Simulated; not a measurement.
# Dopants and impurities in CaO

Foreign atoms in CaO (Fm3̄m): Cu on a Ca site (Cu_Ca); C on a Ca site (C_Ca); Sn on a Ca site (Sn_Ca); Tl on a Ca site (Tl_Ca); In on a Ca site (In_Ca); Al on a Ca site (Al_Ca). All were run with r²SCAN. Each line is the lowest formation energy of one defect, its slope the charge, its dots the transition levels. Chemical potentials are those of the pure elements.

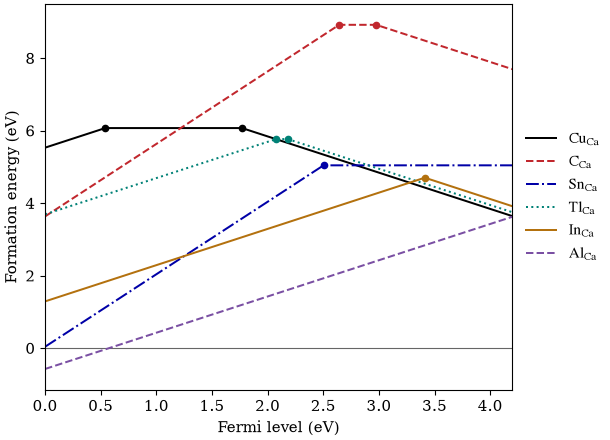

Al_Ca is a donor for every position of the Fermi level in the gap. Cu_Ca, C_Ca, Tl_Ca and In_Ca can act either way, depending on the Fermi level.

```
defect  charge states  transition levels above the valence edge (eV)
 Cu_Ca       +1 to −1                  +1/0 at 0.54 and 0/−1 at 1.77
  C_Ca       +2 to −1                  +2/0 at 2.64 and 0/−1 at 2.97
 Sn_Ca        +2 to 0                                   +2/0 at 2.50
 Tl_Ca       +1 to −1                  +1/0 at 2.08 and 0/−1 at 2.18
 In_Ca       +1 to −1                                  +1/−1 at 3.41
 Al_Ca       +1 to −1                            none, +1 throughout
```

Charged states carry finite-size corrections of up to 0.83 eV. The gap is 4.20 eV in r²SCAN, as a rule still less than the measured one. Compounds of the foreign elements can set lower chemical potentials, which raises each defect's energy by an amount of its own and leaves its levels alone; so compare slopes and levels rather than heights.

Unless a measurement is named, the values are calculated.

Measured cost of this study's runs, whether or not they are used above, on shared hosts:

| run | level | formula | atoms | charge | k-mesh | cutoff | hardware | runs | wall time |
| --- | --- | --- | --- | --- | --- | --- | --- | --- | --- |
| relaxation of atoms | r2SCAN | Ca26CuO27 | 54 | -1 to +1 | 1×1×1 | 500 eV | 8 threads of Arm Neoverse V2 | 2 | 70 s to 2.7 min each |
| relaxation of atoms | r2SCAN, spin-polarised | Ca26CuO27 | 54 | 0 to +1 | 1×1×1 | 500 eV | 8 threads of Arm Neoverse V2 | 2 | 2.1 to 2.7 min each |
| SCF and bands | r2SCAN | CaO | 2 | 0 | 3×3×3 to 6×6×6 | 500 eV | 8 threads of Arm Neoverse V2 | 2 | 0.76 to 0.88 s each |
| SCF, from a saved state | r2SCAN | Ca26CuO27 | 54 | -1 to +1 | 2×2×2 | 500 eV | 8 threads of Arm Neoverse V2 | 2 | 51 to 58 s each |
| SCF, from a saved state | r2SCAN, spin-polarised | Ca26CuO27 | 54 | 0 | 2×2×2 | 500 eV | 8 threads of Arm Neoverse V2 | 3 | 3.1 to 3.9 min each |
| SCF and fields at the nuclei, from a saved state | r2SCAN, spin-polarised | Ca26CuO27 | 54 | 0 to +1 | 2×2×2 | 500 eV | 8 threads of Arm Neoverse V2 | 2 | 2 to 2.1 min each |
| place-levels (post-processing) | r2SCAN | Ca26CuO27 | 54 | 0 | – | – | 8 threads of Arm Neoverse V2 | 1 | 0.4 s |
| relaxation of atoms | r2SCAN, spin-polarised | various | 54 | -1 to +2 | 1×1×1 | 500 eV | 4 threads of Arm Neoverse V1 | 10 | 3.1 to 13 min each |
| relaxation of atoms | r2SCAN | various | 54 | -1 to +2 | 1×1×1 | 500 eV | 4 threads of Arm Neoverse V1 | 10 | 84 s to 5.9 min each |
| SCF and bands | r2SCAN | CaO | 2 | 0 | 3×3×3 to 6×6×6 | 500 eV | 4 threads of Arm Neoverse V1 | 10 | 1.1 to 1.5 s each |
| SCF and fields at the nuclei, from a saved state | r2SCAN, spin-polarised | various | 54 | -1 to +2 | 2×2×2 | 500 eV | 4 threads of Arm Neoverse V1 | 10 | 3.8 to 5.1 min each |
| SCF, from a saved state | r2SCAN | various | 54 | -1 to +2 | 2×2×2 | 500 eV | 4 threads of Arm Neoverse V1 | 17 | 99 s to 2.1 min each |
| place-levels (post-processing) | r2SCAN | various | 54 | 0 | – | – | 4 threads of Arm Neoverse V1 | 5 | 0.33 to 0.6 s each |
| SCF, from a saved state | r2SCAN, spin-polarised | Ca26TlO27; Ca26InO27; Ca26AlO27 | 54 | 0 | 2×2×2 | 500 eV | 4 threads of Arm Neoverse V1 | 8 | 3.7 to 5.2 min each |

Each time is that of one step. Some steps read the files of earlier runs, which need not all be listed here.
